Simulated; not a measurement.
**MgAl2C2 (P-3m1): Se_C, q = +2**

Aim: the structure, spin and electronic states of Se_C in MgAl2C2 (P-3m1) with charge +2. The model is a cell of 90 host atoms with 1 C taken out and 1 Se put in.

Method: plane-wave PAW DFT, PBEsol; relaxation and single points of a defect supercell at fixed charge in a uniform background.

## Step 1: Starting point

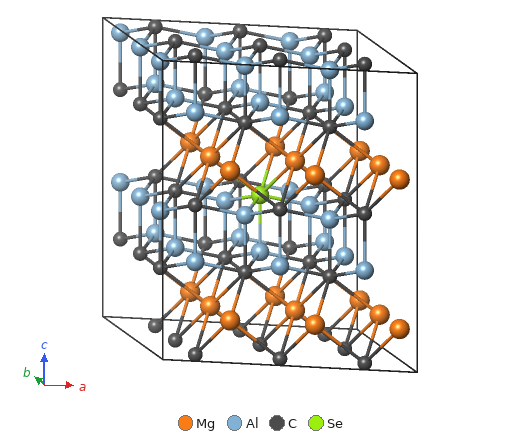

The starting structure, seen slightly off an axis (magnesium orange, aluminium light blue, carbon dark grey, selenium green). Some periodic images of atoms are drawn too.

The cell holds 90 atoms: 18 Mg, 36 Al, 35 C and 1 Se. Cell: a = 10.127 Å, b = 10.127 Å, c = 11.549 Å, α = 90.0°, β = 90.0°, γ = 120.0°. It derives from MgAl2C2 (space group P-3m1). Nearest the centre at fractional (0.556, 0.444, 0.365): Se45 at 0.00 Å, Al33 at 2.00 Å, Al73 at 2.00 Å, Al43 at 2.00 Å, Al42 at 2.20 Å, Mg76 at 2.49 Å, Mg46 at 2.49 Å, Mg86 at 2.49 Å. The cell carries charge +2.

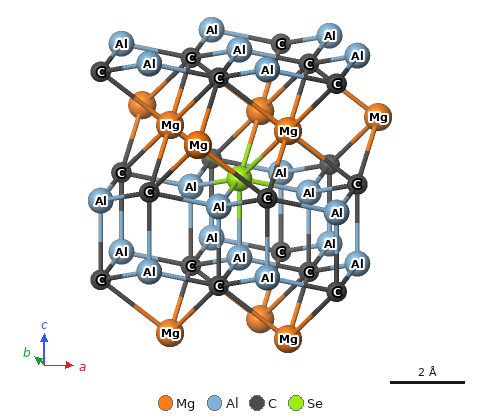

The atoms within 5 Å of the centre.

Known beforehand: the electronic dielectric constant, (7.69, 7.69, 8.95), and the static one, (16.28, 16.28, 31.77), computed on the host (DFPT, PBEsol).

The cell's shortest repeat is 10.1 Å.

## Step 2: Relaxation, PBEsol

Random displacements of about 0.08 Å break the site symmetry at the start, so that the relaxation can reach a distorted minimum if there is one. Forces are taken at one point at (¼, ¼, ¼). The cell holds 2 electrons fewer than the neutral one, with a uniform background that keeps it neutral on the whole.

Contents of qp2.relax/input.yaml:

```yaml
crystal:
  lattice:
    - [10.1268094, 0.0, 0.0]
    - [-5.0634047, 8.7700742, 0.0]
    - [0.0, 0.0, 11.54914966]
  atoms:
    - { symbol: Mg, position: [0.0, 0.0, 0.0] }
    - { symbol: Al, position: [0.22222222, 0.11111111, 0.17500095] }
    - { symbol: Al, position: [0.11111111, 0.22222222, 0.32499905] }
    - { symbol: C, position: [0.11111111, 0.22222222, 0.13465959] }
    - { symbol: C, position: [0.22222222, 0.11111111, 0.36534041] }
    - { symbol: Mg, position: [0.0, 0.0, 0.5] }
    - { symbol: Al, position: [0.22222222, 0.11111111, 0.67500095] }
    - { symbol: Al, position: [0.11111111, 0.22222222, 0.82499905] }
    - { symbol: C, position: [0.11111111, 0.22222222, 0.63465959] }
    - { symbol: C, position: [0.22222222, 0.11111111, 0.86534041] }
    - { symbol: Mg, position: [0.0, 0.33333333, 0.0] }
    - { symbol: Al, position: [0.22222222, 0.44444444, 0.17500095] }
    - { symbol: Al, position: [0.11111111, 0.55555556, 0.32499905] }
    - { symbol: C, position: [0.11111111, 0.55555556, 0.13465959] }
    - { symbol: C, position: [0.22222222, 0.44444444, 0.36534041] }
    - { symbol: Mg, position: [0.0, 0.33333333, 0.5] }
    - { symbol: Al, position: [0.22222222, 0.44444444, 0.67500095] }
    - { symbol: Al, position: [0.11111111, 0.55555556, 0.82499905] }
    - { symbol: C, position: [0.11111111, 0.55555556, 0.63465959] }
    - { symbol: C, position: [0.22222222, 0.44444444, 0.86534041] }
    - { symbol: Mg, position: [0.0, 0.66666667, 0.0] }
    - { symbol: Al, position: [0.22222222, 0.77777778, 0.17500095] }
    - { symbol: Al, position: [0.11111111, 0.88888889, 0.32499905] }
    - { symbol: C, position: [0.11111111, 0.88888889, 0.13465959] }
    - { symbol: C, position: [0.22222222, 0.77777778, 0.36534041] }
    - { symbol: Mg, position: [0.0, 0.66666667, 0.5] }
    - { symbol: Al, position: [0.22222222, 0.77777778, 0.67500095] }
    - { symbol: Al, position: [0.11111111, 0.88888889, 0.82499905] }
    - { symbol: C, position: [0.11111111, 0.88888889, 0.63465959] }
    - { symbol: C, position: [0.22222222, 0.77777778, 0.86534041] }
    - { symbol: Mg, position: [0.33333333, 0.0, 0.0] }
    - { symbol: Al, position: [0.55555556, 0.11111111, 0.17500095] }
    - { symbol: Al, position: [0.44444444, 0.22222222, 0.32499905] }
    - { symbol: C, position: [0.44444444, 0.22222222, 0.13465959] }
    - { symbol: C, position: [0.55555556, 0.11111111, 0.36534041] }
    - { symbol: Mg, position: [0.33333333, 0.0, 0.5] }
    - { symbol: Al, position: [0.55555556, 0.11111111, 0.67500095] }
    - { symbol: Al, position: [0.44444444, 0.22222222, 0.82499905] }
    - { symbol: C, position: [0.44444444, 0.22222222, 0.63465959] }
    - { symbol: C, position: [0.55555556, 0.11111111, 0.86534041] }
    - { symbol: Mg, position: [0.33333333, 0.33333333, 0.0] }
    - { symbol: Al, position: [0.55555556, 0.44444444, 0.17500095] }
    - { symbol: Al, position: [0.44444444, 0.55555556, 0.32499905] }
    - { symbol: C, position: [0.44444444, 0.55555556, 0.13465959] }
    - { symbol: Se, position: [0.55555556, 0.44444444, 0.36534041] }
    - { symbol: Mg, position: [0.33333333, 0.33333333, 0.5] }
    - { symbol: Al, position: [0.55555556, 0.44444444, 0.67500095] }
    - { symbol: Al, position: [0.44444444, 0.55555556, 0.82499905] }
    - { symbol: C, position: [0.44444444, 0.55555556, 0.63465959] }
    - { symbol: C, position: [0.55555556, 0.44444444, 0.86534041] }
    - { symbol: Mg, position: [0.33333333, 0.66666667, 0.0] }
    - { symbol: Al, position: [0.55555556, 0.77777778, 0.17500095] }
    - { symbol: Al, position: [0.44444444, 0.88888889, 0.32499905] }
    - { symbol: C, position: [0.44444444, 0.88888889, 0.13465959] }
    - { symbol: C, position: [0.55555556, 0.77777778, 0.36534041] }
    - { symbol: Mg, position: [0.33333333, 0.66666667, 0.5] }
    - { symbol: Al, position: [0.55555556, 0.77777778, 0.67500095] }
    - { symbol: Al, position: [0.44444444, 0.88888889, 0.82499905] }
    - { symbol: C, position: [0.44444444, 0.88888889, 0.63465959] }
    - { symbol: C, position: [0.55555556, 0.77777778, 0.86534041] }
    - { symbol: Mg, position: [0.66666667, 0.0, 0.0] }
    - { symbol: Al, position: [0.88888889, 0.11111111, 0.17500095] }
    - { symbol: Al, position: [0.77777778, 0.22222222, 0.32499905] }
    - { symbol: C, position: [0.77777778, 0.22222222, 0.13465959] }
    - { symbol: C, position: [0.88888889, 0.11111111, 0.36534041] }
    - { symbol: Mg, position: [0.66666667, 0.0, 0.5] }
    - { symbol: Al, position: [0.88888889, 0.11111111, 0.67500095] }
    - { symbol: Al, position: [0.77777778, 0.22222222, 0.82499905] }
    - { symbol: C, position: [0.77777778, 0.22222222, 0.63465959] }
    - { symbol: C, position: [0.88888889, 0.11111111, 0.86534041] }
    - { symbol: Mg, position: [0.66666667, 0.33333333, 0.0] }
    - { symbol: Al, position: [0.88888889, 0.44444444, 0.17500095] }
    - { symbol: Al, position: [0.77777778, 0.55555556, 0.32499905] }
    - { symbol: C, position: [0.77777778, 0.55555556, 0.13465959] }
    - { symbol: C, position: [0.88888889, 0.44444444, 0.36534041] }
    - { symbol: Mg, position: [0.66666667, 0.33333333, 0.5] }
    - { symbol: Al, position: [0.88888889, 0.44444444, 0.67500095] }
    - { symbol: Al, position: [0.77777778, 0.55555556, 0.82499905] }
    - { symbol: C, position: [0.77777778, 0.55555556, 0.63465959] }
    - { symbol: C, position: [0.88888889, 0.44444444, 0.86534041] }
    - { symbol: Mg, position: [0.66666667, 0.66666667, 0.0] }
    - { symbol: Al, position: [0.88888889, 0.77777778, 0.17500095] }
    - { symbol: Al, position: [0.77777778, 0.88888889, 0.32499905] }
    - { symbol: C, position: [0.77777778, 0.88888889, 0.13465959] }
    - { symbol: C, position: [0.88888889, 0.77777778, 0.36534041] }
    - { symbol: Mg, position: [0.66666667, 0.66666667, 0.5] }
    - { symbol: Al, position: [0.88888889, 0.77777778, 0.67500095] }
    - { symbol: Al, position: [0.77777778, 0.88888889, 0.82499905] }
    - { symbol: C, position: [0.77777778, 0.88888889, 0.63465959] }
    - { symbol: C, position: [0.88888889, 0.77777778, 0.86534041] }
  host:
    repeats: [3, 3, 2]
    atoms:
      - { symbol: Mg, position: [0.0, 0.0, 0.0] }
      - { symbol: Al, position: [0.66666667, 0.33333333, 0.35000189] }
      - { symbol: Al, position: [0.33333333, 0.66666667, 0.64999811] }
      - { symbol: C, position: [0.33333333, 0.66666667, 0.26931918] }
      - { symbol: C, position: [0.66666667, 0.33333333, 0.73068082] }
total_charge: 2
basis:
  ecutwfc: 420
  xc_grid: 2
hamiltonian:
  xc: pbesol
kpoints:
  mp_grid: { grid: [1, 1, 1], shift: [0.25, 0.25, 0.25] }
scf:
  occupations: { method: fixed }
  max_iter: 60
output:
  forces: true
  charged_corrections:
    epsilon: [7.69, 7.69, 8.95]
    static_epsilon: [16.28, 16.28, 31.77]
    defect_position: [0.555556, 0.444444, 0.36496]
relax:
  f_tol: 0.02
  max_steps: 80
  random_displacement: { amplitude: 0.08, seed: 9562 }
checkpoint:
  write: "../qp2.relax.run"
  compress: false
  write_wavefunctions: true
  write_every: 100000
```

Run with:

```sh
$ dft run input.yaml --threads 4 --pin off --max-ram 6594MiB --backend cpu --events-out ev --progress --plain --runs-dir out
```

Numbers of over 12 decimals in the logs are rounded to 6 here.

What it wrote:

```text
[... repeated set-up lines and file paths are left out, and long positions are rounded to six places ...]
Engine: dft, aarch64-unknown-linux-gnu
Pseudopotentials: kind: paw
Pseudopotential: Mg, paw, valence charge 10, recommended cutoff 420 eV (normal), Mg.paw
Pseudopotential: Al, paw, valence charge 3, recommended cutoff 420 eV (normal), Al.paw
Pseudopotential: C, paw, valence charge 4, recommended cutoff 420 eV (normal), C.paw
Pseudopotential: Se, paw, valence charge 16, recommended cutoff 420 eV (normal), Se.paw
Functional definition: PBEsol
  exchange = pbesol_x
  correlation = pbesol_c
Crystal: 90 atoms, lattice volume = 1025.713 Å³
Basis set: ecut = 420 eV, 20007 PW (Γ), exchange–correlation on 144×144×160 points (8 copies of the dense FFT grid, shifted against one another)
Bands: 311, of which v1, the nominal top of the filled ones, is band 221 counted from 1 (220 counted from 0)
Symmetry: 1 space group operations
k-points: 1
Non-local potential: Mg, projectors of the file, l = 0: 3, l = 1: 2, l = 2: 1
Non-local potential: Al, projectors of the file, l = 0: 2, l = 1: 2, l = 2: 1
Non-local potential: C, projectors of the file, l = 0: 2, l = 1: 2, l = 2: 1
Non-local potential: Se, projectors of the file, l = 0: 2, l = 1: 2, l = 2: 3, l = 3: 1
PAW form: soft (Blöchl's): semilocal exchange-correlation on the pseudo side does not see the compensation charge
PAW frozen core: Mg, regenerated for the run's functional, and the local potential with it (the file was generated under x = pbe(κ = 0.804, μ = 0.219515), c = pbe(β = 0.066725))
PAW frozen core: Al, regenerated for the run's functional, and the local potential with it (the file was generated under x = pbe(κ = 0.804, μ = 0.219515), c = pbe(β = 0.066725))
PAW frozen core: C, regenerated for the run's functional, and the local potential with it (the file was generated under x = pbe(κ = 0.804, μ = 0.219515), c = pbe(β = 0.066725))
PAW frozen core: Se, regenerated for the run's functional, and the local potential with it (the file was generated under x = pbe(κ = 0.804, μ = 0.219515), c = pbe(β = 0.066725))
PAW one-centre angular grid: Mg, 110 points (default); XC on 64 Gauss nodes
PAW one-centre angular grid: Al, 110 points (default); XC on 64 Gauss nodes
PAW one-centre angular grid: C, 110 points (default); XC on 64 Gauss nodes
PAW one-centre angular grid: Se, 590 points (default); XC on 64 Gauss nodes
Initial density: superposition of atomic densities (neutral atoms scaled as one to the charged cell's electrons: chi_scale 0, normalization atom), corrected by the library's trained network
Initial wavefunctions: pseudopotential atomic-orbital guess
Functional: x = pbesol(κ = 0.804, μ = 0.123457), c = pbesol(β = 0.046)
SCF iter   1: F=—  HF=-67375.163582 eV  |F-HF|=—  |Δ(HF+E_count)|=         —  Δρ=1.06e-2  dr2=1.67e0  ethr=1.77e-3  ⟨swp⟩=5.0  Hψ=950  notcnv=0  defer=88
preconditioner: auto → Resta (q_TF=auto, 2.371 Å⁻¹)  ε∞=4.6  [insulator: Δε(μ)=1.290 eV  Ē_g=10.349 eV  n_scr=224 (ndim 8)  ℏωp=19.7 eV  f_vac=0.000  ε∞_Penn≈4.6]
SCF iter   2: F=—  HF=-67374.681183 eV  |F-HF|=—  |Δ(HF+E_count)|=   4.82e-1  Δρ=4.18e-3  dr2=2.36e-1  ethr=3.77e-4  ⟨swp⟩=3.0  Hψ=465  notcnv=0  defer=88
SCF iter   3: F=—  HF=-67374.592848 eV  |F-HF|=—  |Δ(HF+E_count)|=   8.83e-2  Δρ=1.40e-3  dr2=2.58e-2  ethr=5.34e-5  ⟨swp⟩=2.0  Hψ=332  notcnv=0  defer=88
SCF iter   4: F=—  HF=-67374.581729 eV  |F-HF|=—  |Δ(HF+E_count)|=   1.11e-2  Δρ=3.02e-4  dr2=1.21e-3  ethr=5.83e-6  ⟨swp⟩=2.0  Hψ=448  notcnv=0  defer=88
SCF iter   5: F=—  HF=-67374.580972 eV  |F-HF|=—  |Δ(HF+E_count)|=   7.57e-4  Δρ=1.11e-4  dr2=1.29e-4  ethr=2.74e-7  ⟨swp⟩=2.0  Hψ=523  notcnv=0  defer=88
SCF iter   6: F=-67374.580946 eV  HF=-67374.580950 eV  |F-HF|=4.37e-6  |Δ(HF+E_count)|=   2.18e-5  Δρ=3.65e-5  dr2=9.42e-6  ethr=2.26e-9  ⟨swp⟩=3.0  Hψ=965  notcnv=0
SCF 1 converged in 6 iterations: F = -67374.580946 eV  dr2 = 9.42e-6
  greatest PAW one-centre occupation: 1.000 electrons in one spin orbital (limit 2), on the Mg atom at site 5 (counted from 0), in its partial waves of l = 0
relax step   1: F+E_penalty+E_count = -67374.58094597 eV  Δ(F+E_penalty+E_count) = +0.000e0 eV  max|allowed force component| = 1.225e1 eV/Å  Δτ_max = 0.0000 Å  (6 SCF iters, dr2 threshold 1.00e-5 eV, accepted)
[... the SCF cycles and remarks between the steps are left out from here to the last step ...]
relax step   2: F+E_penalty+E_count = -67382.95709575 eV  Δ(F+E_penalty+E_count) = -8.376e0 eV  max|allowed force component| = 3.836e0 eV/Å  Δτ_max = 0.1927 Å  (5 SCF iters, dr2 threshold 1.00e-4 eV, accepted)
relax step   3: F+E_penalty+E_count = -67386.49195253 eV  Δ(F+E_penalty+E_count) = -3.535e0 eV  max|allowed force component| = 6.910e-1 eV/Å  Δτ_max = 0.2000 Å  (6 SCF iters, dr2 threshold 1.00e-4 eV, accepted)
relax step   4: F+E_penalty+E_count = -67386.53985378 eV  Δ(F+E_penalty+E_count) = -4.790e-2 eV  max|allowed force component| = 2.944e-1 eV/Å  Δτ_max = 0.0830 Å  (5 SCF iters, dr2 threshold 2.98e-5 eV, accepted)
relax step   5: F+E_penalty+E_count = -67386.50439120 eV  Δ(F+E_penalty+E_count) = +3.546e-2 eV  max|allowed force component| = 8.042e-1 eV/Å  Δτ_max = 0.0799 Å  (6 SCF iters, dr2 threshold 5.42e-6 eV, rejected (line search))
relax step   6: F+E_penalty+E_count = -67386.59624174 eV  Δ(F+E_penalty+E_count) = -5.639e-2 eV  max|allowed force component| = 9.107e-2 eV/Å  Δτ_max = 0.0399 Å  (7 SCF iters, accepted)
relax step   7: F+E_penalty+E_count = -67386.53478626 eV  Δ(F+E_penalty+E_count) = +6.146e-2 eV  max|allowed force component| = 2.895e-1 eV/Å  Δτ_max = 0.0282 Å  (6 SCF iters, dr2 threshold 7.94e-7 eV, rejected (line search))
relax step   8: F+E_penalty+E_count = -67386.59861181 eV  Δ(F+E_penalty+E_count) = -2.370e-3 eV  max|allowed force component| = 2.720e-2 eV/Å  Δτ_max = 0.0099 Å  (6 SCF iters, accepted)
SCF iter   1: F=—  HF=-67386.599762 eV  |F-HF|=—  |Δ(HF+E_count)|=         —  Δρ=2.31e-4  dr2=5.74e-4  ethr=3.15e-6  ⟨swp⟩=4.0  Hψ=529  notcnv=0  defer=88
SCF iter   2: F=—  HF=-67386.599634 eV  |F-HF|=—  |Δ(HF+E_count)|=   1.28e-4  Δρ=1.22e-4  dr2=1.39e-4  ethr=1.30e-7  ⟨swp⟩=1.0  Hψ=319  notcnv=0  defer=87
SCF iter   3: F=—  HF=-67386.599593 eV  |F-HF|=—  |Δ(HF+E_count)|=   4.17e-5  Δρ=2.05e-5  dr2=5.62e-6  ethr=3.15e-8  ⟨swp⟩=2.0  Hψ=424  notcnv=0  defer=85
SCF iter   4: F=—  HF=-67386.598893 eV  |F-HF|=—  |Δ(HF+E_count)|=   6.99e-4  Δρ=7.18e-6  dr2=5.59e-7  ethr=1.27e-9  ⟨swp⟩=2.0  Hψ=421  notcnv=0  defer=85
SCF iter   5: F=-67386.598893 eV  HF=-67386.598893 eV  |F-HF|=1.53e-8  |Δ(HF+E_count)|=   2.92e-8  Δρ=1.88e-6  dr2=3.68e-8  ethr=2.26e-11  ⟨swp⟩=4.0  Hψ=946  notcnv=0
SCF 9 converged in 5 iterations: F = -67386.598893 eV  dr2 = 3.68e-8
relax step   9: F+E_penalty+E_count = -67386.59889327 eV  Δ(F+E_penalty+E_count) = -2.815e-4 eV  max|allowed force component| = 1.781e-2 eV/Å  Δτ_max = 0.0055 Å  (5 SCF iters, accepted)
NSCF: frozen V_eff on 1 k-points
the band table was solved once a step of the walk had ended and its energy, with any forces and stress, was formed, with the checks that follow a solve (1401 applications of the Hamiltonian). They found nothing against the state; [...]
SCF converged after 5 iterations
Free energy (F): -67386.598893 eV
Harris-Foulkes:  -67386.598893 eV  (|F-HF|=1.53e-8)
Internal energy: -67386.598893 eV  (E = F + TS)
E sigma→0 (E₀):  -67386.598893 eV
Fermi energy:    8.546688 eV
--- Per-component energies (eV) ---
  E_band       = -5243.756033
  E_kinetic    = 5519.666898
  E_local      = -35764.368519  (includes V_loc(G=0)·N_el)
  E_nonlocal   = 2430.367542
  E_hartree    = 13575.283735
  E_xc         = -3761.413881
  E_vxc        = -3964.147705  (∫ρ·V_xc dr)
  E_paw        = -26631.045058  (= ΣΔE_a)
  E_vpaw       = -615.837852  (= ΣTr[D̂ρ^β])
  E_aug_tail   = -0.000601  (compensation charges beyond the density's cutoff)
  E_ewald      = -22758.584504
  E_core_change = 3.495494  (= ΣΔE_core)
  E_smearing   = -0.000000  (= −TS)
  E_closure    = 0.000000  (closes the sum)
  E_deformation_potential = 35.041678  (in the stress; not in F)
  Σ components = -67386.598893   (vs F -67386.598893, Δ=0.00e0)
--- Forces (eV/Å), atoms counted from 1 ---
  atom   1  Mg    -0.00009127    -0.00020773     0.00082940
  atom   2  Al    -0.00339854    -0.00432609    -0.00225671
  [... 30 atoms left out ...]
  atom  33  Al    -0.00344345     0.01063635     0.00762989
  atom  34  C     -0.00076577     0.01347545    -0.00243622
  [... 7 atoms left out ...]
  atom  42  Al     0.00167760    -0.00285356     0.01780668
  atom  43  Al     0.00626372    -0.00185146     0.00834705
  [... 1 atom left out ...]
  atom  45  Se     0.00235056    -0.00284172    -0.00547107
  atom  46  Mg    -0.00483014    -0.00067573    -0.00294748
  [... 26 atoms left out ...]
  atom  73  Al    -0.00858931    -0.00176831     0.00646558
  atom  74  C     -0.01084532    -0.00238101    -0.00225726
  [... 1 atom left out ...]
  atom  76  Mg     0.00205471    -0.00226677    -0.00108942
  [... 9 atoms left out ...]
  atom  86  Mg     0.00000139     0.00627416    -0.00305073
  [... 4 atoms left out ...]
  max |Σ_I F_I| component: 6.93e-5 eV/Å
--- Charged-cell corrections in eV (Makov–Payne, q = +2.000 e, ε = [16.280, 16.280, 31.770]) ---
  F (periodic)     = -67386.598893  (uncorrected; the corrections below are reported, never added to it)
  E_corr1          = +0.399369  (monopole, q²α_M/2ε̄L, of the cell on which ε is isotropic)
  F Makov-Payne    = -67386.199524  (F + E_corr1; no measured alignment; for a localised charge, not one spread in a band: unchecked)
  no potential alignment in this run, which stands beside a crystal: run the host's input off dft write-host-input, and read the two finished runs by dft place-levels (neither reads a slab, a wire or a sheet, whose cell leaves a vacuum)
--- Band table (eV) ---
  k-point 0: bands = ["-65.9410", "-65.9407", "-65.9401", "-65.8775", [... 303 left out ...] "15.9469", "16.0906", "16.1537", "16.2278"]
--- Relaxed structure (9 steps of the walk, 7 accepted, 0 SCFs on fresh bases) ---
  F+E_penalty+E_count = -67386.59889327 eV   max|allowed force component| = 1.781e-2 eV/Å
  atoms:
    - { symbol: Mg, position: [-0.000784, 0.002352, -0.004930] }
    - { symbol: Al, position: [0.217469, 0.109796, 0.169256] }
    [... 30 atoms left out ...]
    - { symbol: Al, position: [0.428215, 0.189718, 0.317696] }
    - { symbol: C, position: [0.443874, 0.219629, 0.137770] }
    [... 7 atoms left out ...]
    - { symbol: Al, position: [0.556543, 0.444886, 0.160087] }
    - { symbol: Al, position: [0.429069, 0.572406, 0.317401] }
    [... 1 atom left out ...]
    - { symbol: Se, position: [0.556325, 0.445061, 0.388361] }
    - { symbol: Mg, position: [0.305990, 0.319662, 0.507370] }
    [... 26 atoms left out ...]
    - { symbol: Al, position: [0.811712, 0.573275, 0.317704] }
    - { symbol: C, position: [0.781725, 0.557532, 0.137760] }
    [... 1 atom left out ...]
    - { symbol: Mg, position: [0.681539, 0.320031, 0.507503] }
    [... 9 atoms left out ...]
    - { symbol: Mg, position: [0.681735, 0.695490, 0.507380] }
    [... 4 atoms left out ...]
```

The job ended after 1.8 min (4 threads of Arm Neoverse V2, shared host; peak memory 2 GiB; 6.9 min of CPU time).

[end of part 1 of 2]

[Logs are printed without paths, hosts, clocks, repeated set-up lines and the standing remarks that a program may print on its own settings, such as how far it seeks lower states.]

[Hosts, paths, dates, database ids (printed as entryN), source tags and the programs' standing remarks are cut or masked in the printed files.]

[A defect's name tells the site on which it was built; relaxed atoms can leave that site.]

[For some hosts the program warned that the k-mesh of the response run may be too coarse for force constants and the static dielectric constant; such warnings are not shown here.]
